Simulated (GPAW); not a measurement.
# SnF₄: electron bands

SnF₄ in the tetragonal space group I4/mmm, with a = 4.050 Å and c = 7.930 Å. The bands below were calculated in GPAW with the LDA functional (a plane-wave cutoff of 600 eV). Dots are the computed points. Zero is the top of the valence band.

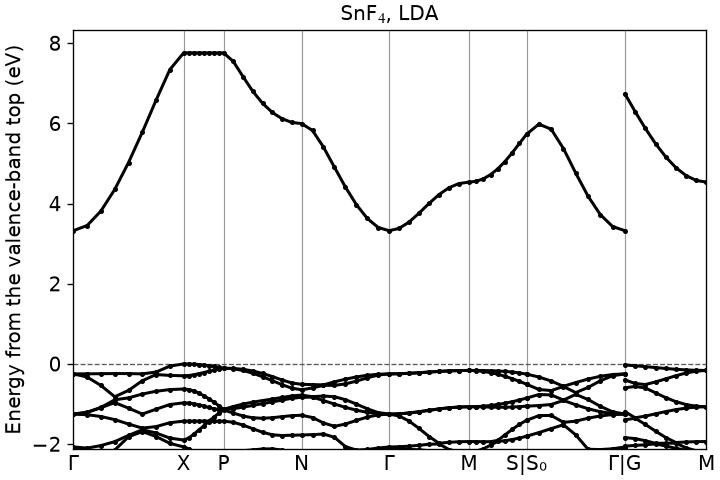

## Questions

1. Where on the path does the valence band peak?
2. Where is the bottom of the conduction band?
3. Is the gap on this path direct, and how large is it?

## Answers

1. At X.
2. At Γ.
3. Indirect, 3.32 eV; the smallest vertical gap is 3.57 eV.

LDA as a rule gives too small a gap, so the measured one is probably larger. Spin–orbit coupling is left out; with Sn in the crystal it would split and shift some of these bands, gaps included.

Wall times in the study that this comes from, which may hold more runs than are used here (GPAW, LDA, SnF4, 5 atoms, cutoff 600 eV), all on 4 MPI ranks of Arm Neoverse V2, shared host:

| run | k-mesh | wall time |
| --- | --- | --- |
| SCF | 8×8×8 | 20 s |
| bands | – | 21 s |

Each time is that of one step. Some steps read the files of earlier runs, which need not all be listed here.
